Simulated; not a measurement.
# Phonons of ZnS (Wurtzite-2H, P6_3mc) against volume, part 2 of 3

Aim: how do the optical modes of ZnS (Wurtzite-2H, P6_3mc) move with volume?

DFT LDA, scalar-relativistic, plane waves, PAW; PAW set soft_1.

So far. Step 3 (Tight relaxation): The largest force component left is 0.24 meV/Å and the pressure is -0.003 GPa, within the tolerances set. The cell now holds 18.58 Å³/atom.

The database entry behind the starting cell differs from later determinations by our own check (about 0.4 % short), so it need not match the best structure at ambient conditions.

### Step 4. Zone-centre response at rest

The modes at rest are the reference of the series, and the response to a field gives the dielectric tensor and the Born charges.

input.yaml reads:

```yaml
crystal:
  lattice:
    - [3.7381578269, 0.0, 0.0]
    - [-1.8690789135, 3.2373396415, 0.0]
    - [0.0, 0.0, 6.1428450306]
  atoms:
    - { symbol: S, position: [0.3333333333, 0.6666666667, 0.3794072644] }
    - { symbol: S, position: [0.6666666667, 0.3333333333, 0.8794072644] }
    - { symbol: Zn, position: [0.3333333333, 0.6666666667, 0.0055927356] }
    - { symbol: Zn, position: [0.6666666667, 0.3333333333, 0.5055927356] }
kpoints:
  mp_grid: { grid: [12, 12, 8] }
hamiltonian:
  xc: lda
  pseudopotentials: { kind: paw, paw: { folder: soft_1 }, xc_functional: pbe }
scf:
  occupations: { method: fixed }
output:
  eigenvalues: true
phonons:
  method: dfpt
  dielectric: true
  rigid_motions: translations
  raman: true
```

Run with:

```
dft run input.yaml --threads 8 --pin off --max-ram 16384MiB --backend cpu --events-out ev --progress --plain --runs-dir out
```

Numbers of over 12 decimals in the logs are rounded to 6 here.

Output:

```text
[...]
Crystal: 4 atoms, lattice volume = 74.339 Å³
Basis set: ecut = 420 eV, 1449 PW (Γ), exchange–correlation on 50×50×96 points (8 copies of the dense FFT grid, shifted against one another)
Bands: 22, of which v1, the nominal top of the filled ones, is band 18 counted from 1 (17 counted from 0)
Symmetry: 12 space group operations
k-points: 320 of 1152 (irreducible under 2 space group operations, time reversal used)
[...]
SCF iter   1: F=—  HF=-8235.082232 eV  |F-HF|=—  |Δ(HF+E_count)|=         —  Δρ=3.82e-2  dr2=6.78e-1  ethr=3.10e-3  ⟨swp⟩=5.0  Hψ=34841  notcnv=0  defer=612
[...]
SCF iter  10: F=-8234.872515 eV  HF=-8234.872515 eV  |F-HF|=1.09e-11  |Δ(HF+E_count)|=  4.58e-10  Δρ=3.31e-7  dr2=6.55e-11  ethr=1.00e-12  ⟨swp⟩=8.5  Hψ=58918  notcnv=0
SCF 1 converged in 10 iterations: F = -8234.872515 eV  dr2 = 6.55e-11
[...]
DFPT response loops at Γ: preconditioner auto → Resta (q_TF=auto, 2.418 Å⁻¹)  ε∞=5.2 (no band partly filled); β = 1.00, the filter's whole step (`scf.mixing.beta` (0.50) is not read by the response loops at its default; to damp them type it under 1.00, their step now; it binds the ground state too); Broyden in place of MSR1
── the response to a field inside a basis, on 12×12×8 k-points: an SCF that follows is theirs, and a resumed run solves both again ──
Bands: 19, of which v1, the nominal top of the filled ones, is band 18 counted from 1 (17 counted from 0)
k-points: 168
[...]
Eigensolver: Dense (168 Hₖ)
SCF iter   1: F=—  HF=-8234.869789 eV  |F-HF|=—  |Δ(HF+E_count)|=         —  Δρ=1.42e-4  dr2=2.27e-6  ethr=1.00e-1
[...]
SCF iter   6: F=-8234.869789 eV  HF=-8234.869789 eV  |F-HF|=0.00e0  |Δ(HF+E_count)|=  3.82e-11  Δρ=1.63e-7  dr2=1.70e-11  ethr=1.54e-12
SCF 1 converged in 6 iterations: F = -8234.869789 eV  dr2 = 1.70e-11
[...]
SCF converged after 10 iterations
Free energy (F): -8234.872515 eV
[...]
Internal energy: -8234.872515 eV  (E = F + TS)
E sigma→0 (E₀):  -8234.872515 eV
Fermi energy:    6.314156 eV
[...]
--- Band table (eV; the first three rows and the last of 320) ---
  k-point 0: bands = [... 14 lower, 5.3240, 6.2107, 6.3142, 6.3142, 8.5001, 9.3041, 12.4038, 12.4038]
  k-point 1: bands = [... 14 lower, 5.3583, 5.8276, 6.2723, 6.2723, 8.8359, 9.3443, 12.4267, 12.4267]
  k-point 2: bands = [... 14 lower, 5.4571, 5.4571, 6.1553, 6.1553, 9.4329, 9.4611, 12.3546, 12.5049]
  k-point 319: bands = [... 14 lower, 3.4891, 3.4891, 4.6831, 4.6831, 10.6358, 10.6358, 12.5182, 12.5182]
--- Phonons (Γ-DFPT): 4 representative perturbations + reference, on 320 of 1152 k-points (Σ response iterations 12) ---
  k mesh reduced under 2 symmetry operations, with k and −k counted as one. Each operation leaves every solved perturbation unchanged. A smaller set is not considered because the run solves the response to a homogeneous field
  ASR residual: 2.292e-4 → 0.000e0 eV/Å²; symmetrization residual: 1.408e-5 eV/Å²
  ASR residual per site (eV/Å²): 1.24e-4 1.24e-4 2.29e-4 2.29e-4
  Γ frequencies (cm⁻¹): 0.00 0.00 0.00 70.57 70.57 199.81 289.37 293.46 293.46 299.12 299.12 348.89
  ε∞ (high-frequency dielectric tensor):
        6.059627    -0.000000     0.000000
       -0.000000     6.059627     0.000000
        0.000000     0.000000     6.194175
  ε⁰ (static dielectric tensor: ions relaxed, cell fixed):
        8.458855    -0.000000     0.000000
       -0.000000     8.458855     0.000000
        0.000000     0.000000     8.960065
  ε⁰ − ε∞ (ionic part):
        2.399228    -0.000000     0.000000
       -0.000000     2.399228     0.000000
        0.000000     0.000000     2.765890
  softest optical mode at Γ: 70.57 cm⁻¹; the repairs (sum rule, projections) moved no ω² at Γ by more than (1.58 cm⁻¹)²
  Born effective charges Z* (e; rows j = field, columns β = displacement):
    site 0:
        -1.83230    0.00000    0.00000
         0.00000   -1.83230    0.00000
        -0.00000    0.00000   -1.93993
    site 1:
        -1.83230    0.00000   -0.00000
         0.00000   -1.83230   -0.00000
         0.00000   -0.00000   -1.93993
    site 2:
         1.83230   -0.00000   -0.00000
        -0.00000    1.83230    0.00000
        -0.00000    0.00000    1.93993
    site 3:
         1.83230   -0.00000    0.00000
        -0.00000    1.83230   -0.00000
         0.00000   -0.00000    1.93993
  Z* charge neutrality: 9.752e-4 e pre-enforcement
  solved inside a basis spanned on kpoints, on 12×12×8 k-points transformed towards the longest dipole: ε∞ is read to err by 2.0e-2, Z* by 1.4e-2 e (field_mesh: kpoints solves on kpoints); Z* is corrected for what the basis lacks
  Raman tensors (in the event stream and the table raman_tensors.tsv): an entry may err by 2.5e-2 Å², one of the second-order susceptibility by 6.7e-1 pm/V (basis, points and sum rule); their sum over the sites missed zero by 7.396e-5 Å² ahead of its enforcement
  optical modes at Γ without the LO–TO term, one row a degenerate level:
      ω (cm⁻¹)  modes    IR ((D/Å)²/amu)  static Raman (Å⁴/amu)  depolarisation
         70.57      2             0.0000                 0.0110           0.750
        199.81      1             0.0000                 0.0000               —
        289.37      1             8.0723                 1.1819           0.588
        293.46      2            14.4028                 1.9704           0.750
        299.12      2             0.0000                 3.0398           0.750
        348.89      1             0.0000                 0.0000               —
  optical modes at Γ + LO–TO along q̂ = [1.0000, 0.0000, 0.0000]:
      ω (cm⁻¹)  modes    IR ((D/Å)²/amu)  static Raman (Å⁴/amu)  depolarisation
         70.57      2             0.0000                 0.0110           0.750
        199.81      1             0.0000                 0.0000               —
        289.37      1             8.0723                 1.1819           0.588
        293.46      1             7.2014                 0.9852           0.750
        299.12      2             0.0000                 3.0398           0.750
        346.72      1             7.2014                 0.0000               —
        348.89      1             0.0000                 0.0000               —
  optical modes at Γ + LO–TO along q̂ = [0.0000, 1.0000, 0.0000]:
      ω (cm⁻¹)  modes    IR ((D/Å)²/amu)  static Raman (Å⁴/amu)  depolarisation
         70.57      2             0.0000                 0.0110           0.750
        199.81      1             0.0000                 0.0000               —
        289.37      1             8.0723                 1.1819           0.588
        293.46      1             7.2014                 0.9852           0.750
        299.12      2             0.0000                 3.0398           0.750
        346.72      1             7.2014                 0.0000               —
        348.89      1             0.0000                 0.0000               —
  optical modes at Γ + LO–TO along q̂ = [0.0000, 0.0000, 1.0000]:
      ω (cm⁻¹)  modes    IR ((D/Å)²/amu)  static Raman (Å⁴/amu)  depolarisation
         70.57      2             0.0000                 0.0110           0.750
        199.81      1             0.0000                 0.0000               —
        293.46      2            14.4028                 1.9704           0.750
        299.12      2             0.0000                 3.0398           0.750
        348.03      1             8.0723                 2.5766           0.423
        348.89      1             0.0000                 0.0000               —
```

It took 5.7 min on 8 threads of Arm Neoverse V1, shared host; peak memory 2.5 GiB; 44 min of CPU time.

In the SCF lines HF is the Harris–Foulkes energy and dr2 the Hartree energy of the density residual, in eV; the loop may stop once dr2 is under the threshold and the program's other checks hold. Hψ counts applications of the Hamiltonian.

Numbers from this step:

| Item | Value |
| --- | --- |
| sum-rule residual before enforcement | 2.29e-4 eV/Å² |
| miss of the charge sum rule | 9.75e-4 e |
| estimated error of the dielectric tensor | 0.02028 |
| estimated error of the Born charges | 0.01350 e |
| point group | 6mm |
| highest optical mode at the zone centre (no LO-TO term) | 348.9 cm⁻¹ |
| lowest optical zone-centre mode | 70.57 cm⁻¹ |
| mean high-frequency dielectric constant | 6.104 |
| largest Born charge (third of the trace) | -1.868 e |
| mean static dielectric constant | 8.626 |
| top of the zone-centre spectrum with the field | 348.9 cm⁻¹ |

Without the LO-TO term. Patterns of degenerate modes are one choice out of their space. The modes at Γ (shares of kinetic energy by element, %):

```tsv
mode	frequency (cm⁻¹)	symmetry	S %	Zn %
1	0.0	acoustic	33	67
2	0.0	acoustic	33	67
3	0.0	acoustic	33	67
4	70.6	E2	26	74
5	70.6	E2	26	74
6	199.8	B1	4	96
7	289.4	A1	67	33
8	293.5	E1	67	33
9	293.5	E1	67	33
10	299.1	E2	74	26
11	299.1	E2	74	26
12	348.9	B1	96	4
```

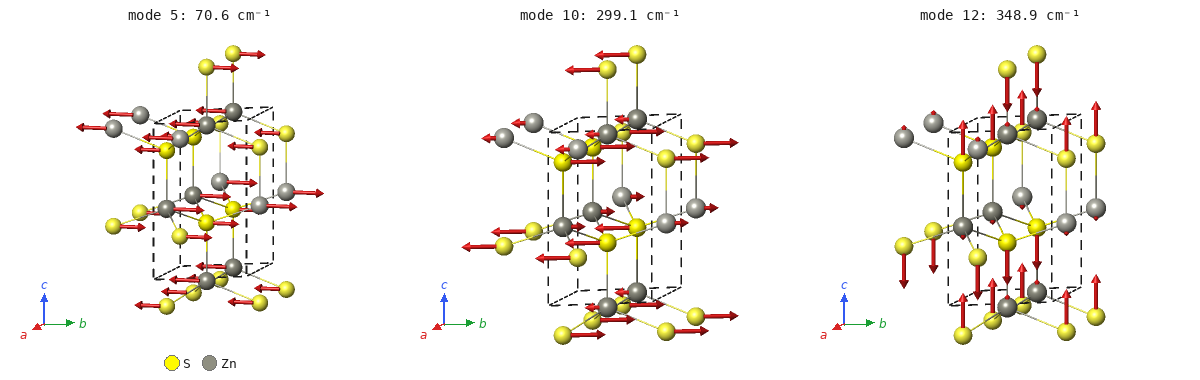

Displacement patterns of modes 5, 10 and 12 at Γ; arrows are exaggerated. 2×1×1 cells are drawn. Some periodic images of atoms are drawn too.

Optical modes at the zone centre, without and with the macroscopic field of the longitudinal modes; each column is sorted by frequency, so a row need not hold one and the same mode. Modes with and without the field, by row:

```tsv
rank among optical modes	no field (cm⁻¹)	q along (1, 0, 0) (cm⁻¹)	q along (0, 0, 1) (cm⁻¹)
1	70.6	70.6	70.6
2	70.6	70.6	70.6
3	199.8	199.8	199.8
4	289.4	289.4	293.5
5	293.5	293.5	293.5
6	293.5	299.1	299.1
7	299.1	299.1	299.1
8	299.1	346.7	348
9	348.9	348.9	348.9
```

Born charge (rows field, columns displacement) (e), principal values of the symmetric part by kind of site:

```tsv
atom	atoms with these values	low	middle	high	mean
S1	2	-1.94	-1.83	-1.83	-1.87
Zn3	2	1.83	1.83	1.94	1.87
```

In full for Zn3:

```
1.83 0.00 0.00
0.00 1.83 0.00
0.00 0.00 1.94
```

High-frequency dielectric tensor:

```
6.06 0.00 0.00
0.00 6.06 0.00
0.00 0.00 6.19
```

Static dielectric tensor (ions relaxed, fixed cell):

```
8.46 0.00 0.00
0.00 8.46 0.00
0.00 0.00 8.96
```

Transverse modes. Infrared lines, with heights relative to the strongest:

```tsv
position (cm⁻¹)	label	relative intensity
71	E2	0.0
200	B1	0.0
289	A1	56
294	E1	100
299	E2	0.0
349	B1	0.0
```

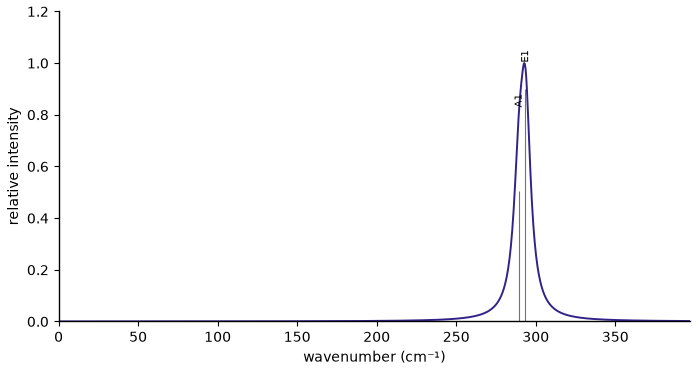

The infrared spectrum, broadened with Lorentzians of width 8 cm⁻¹; bars mark the lines.

Activity x (w_L - w)^4 (n + 1)/w, 532 nm, 300 K; the tensors are static ones, while 532 nm light lies above the computed direct gap, where resonance would change the heights; modes without the macroscopic field alone. Lines of the Raman spectrum (strongest = 100):

```tsv
position (cm⁻¹)	label	relative intensity
71	E2	4.3
200	B1	0.0
289	A1	41
294	E1	67
299	E2	100
349	B1	0.0
```

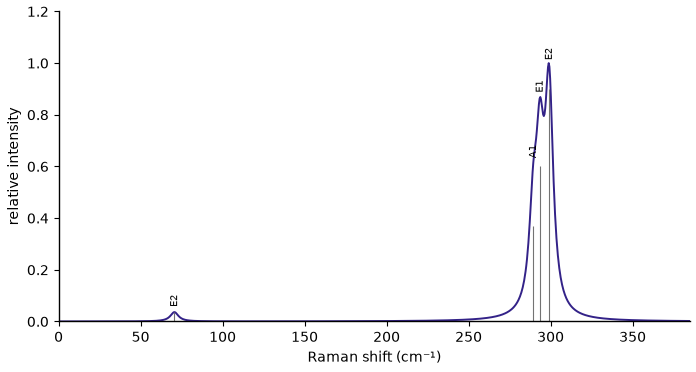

The Raman spectrum, broadened with Lorentzians of width 6 cm⁻¹; bars mark the lines.

Before it was imposed, the acoustic sum rule was missed by 2.3e-4 eV/Å² and the charge sum rule by 9.8e-4 e. Small misses are needed for a sound result but don't prove that mesh and cutoff are converged. The lowest optical mode is real, 70.6 cm⁻¹.

### Step 5. A member of the series: 1.06 times the volume at rest

The cell is set to 1.06 times the volume at rest, and shape and atoms relax at that volume.

input.yaml, the sections that differ from step 4:

```yaml
crystal:
  lattice:
    - [3.8131214082, 0.0, 0.0]
    - [-1.9065607041, 3.3022600072, 0.0]
    - [0.0, 0.0, 6.2579116168]
  atoms:
    - { symbol: S, position: [0.3333333333, 0.6666666667, 0.379656287] }
    - { symbol: S, position: [0.6666666667, 0.3333333333, 0.879656287] }
    - { symbol: Zn, position: [0.3333333333, 0.6666666667, 0.005343713] }
    - { symbol: Zn, position: [0.6666666667, 0.3333333333, 0.505343713] }
output:
  forces: true
  stress: true
  eigenvalues: true
relax:
  adjacent_minimum: "off"
  f_tol: 0.001
  max_steps: 60
  cell: { stress_tol: 0.01, fix: [volume] }
# kpoints, hamiltonian, scf: as in step 4
# phonons: removed
```

Output:

```text
[...]
Crystal: 4 atoms, lattice volume = 78.799 Å³
Basis set: ecut = 420 eV, 1521 PW (Γ)
Bands: 22, of which v1, the nominal top of the filled ones, is band 18 counted from 1 (17 counted from 0)
Symmetry: 12 space group operations
[...]
k-points: 95 of 1152 (time reversal used)
[...]
--- Relaxed structure (4 steps of the walk, 4 accepted, 1 SCFs on fresh bases) ---
[...]
cell:  # Å, volume = 78.7991 Å³
    - [3.813770, 0, 0.0]
    - [-1.906885, 3.302821, 0]
    - [0.0, 0, 6.255784]
  atoms:
    - { symbol: S, position: [0.333333, 0.666667, 0.379762] }
    - { symbol: S, position: [0.666667, 0.333333, 0.879762] }
    - { symbol: Zn, position: [0.333333, 0.666667, 0.00523759] }
    - { symbol: Zn, position: [0.666667, 0.333333, 0.505238] }
[key lines of the parts left out:]
SCF converged after 5 iterations
Free energy (F): -8234.807863 eV
Fermi energy:    5.527307 eV
P = ⅓ Tr σ = -4.4034 GPa (-44.034 kbar)
```

It took 13 s on 8 threads; peak memory 0.5 GiB.

Little changed from the start: no atom moved by 0.005 Å and no cell edge by 0.1 %.

This step gave:

```
pressure          : -4.403 GPa
gap on the k-mesh : 1.926 eV
volume per atom   : 19.70 Å³
```

The largest force component left is 0.023 meV/Å, at a pressure of -4.40 GPa.

(Continued in part 3 of 3.)

[Logs are printed without paths, hosts, clocks, repeated set-up lines and the standing remarks that a program may print on its own settings, such as how far it seeks lower states.]

[Hosts, paths, dates, database ids (printed as entryN), source tags and the programs' standing remarks are cut or masked in the printed files.]
